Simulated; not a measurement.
# Effective band structure of TiAl₂

TiAl₂, orthorhombic, space group Cmmm (No. 65), with a = 3.959 Å, b = 12.094 Å and c = 4.032 Å. Its primitive cell is 6 times as large as that of a simpler lattice with one atom a cell, if the elements that take turns on its sites are counted as one. The map shows how much of each wave vector k of the small cell the states hold. For this picture levels are drawn 160 meV wide (full width at half height); dark means much weight. Taken from an LDA calculation by the program (a plane-wave cutoff of 420 eV and 10 × 10 × 8 k-points). Zero is the Fermi level. Labels are those of the small cell's zone, taken as ideal and cubic; the true cell departs from that a little, so points that a cubic lattice makes alike can differ here.

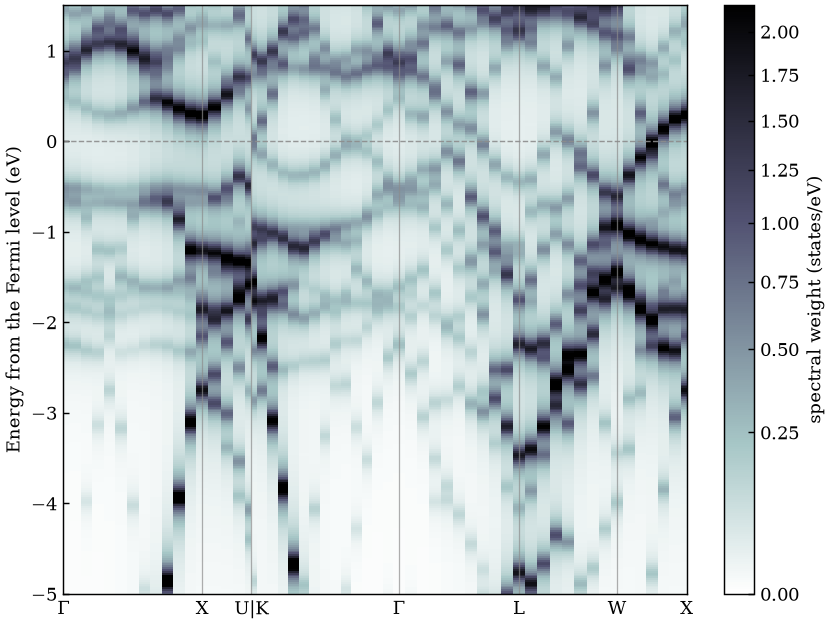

Between −5.0 eV and the Fermi level, 4 % of the weight lies in levels that hold at least 0.8 of a state (levels at one energy counted together), and 72 % in levels under half. So most of the filled weight in this range is shared among several levels. Deeper bands aren't counted, and may be mixed less or more.

## Questions

1. Why are some of the bands faint?

## Answers

1. The true cell is six times as large, so six wave vectors of the small cell fold onto one, and the order mixes their states. A state's shares over them add up to one. A state that is faint here has its weight at the others.

At this cell the functional itself gives a pressure of −6 GPa. Spin–orbit coupling is left out.

Cost of the run (SCF, states at listed k-points, bands and DOS, LDA, TiAl2, 6 atoms, k-mesh 10×10×8, cutoff 420 eV, dense mesh 12×12×12): 17 s of wall time on 4 threads of Arm Neoverse V2, shared host.
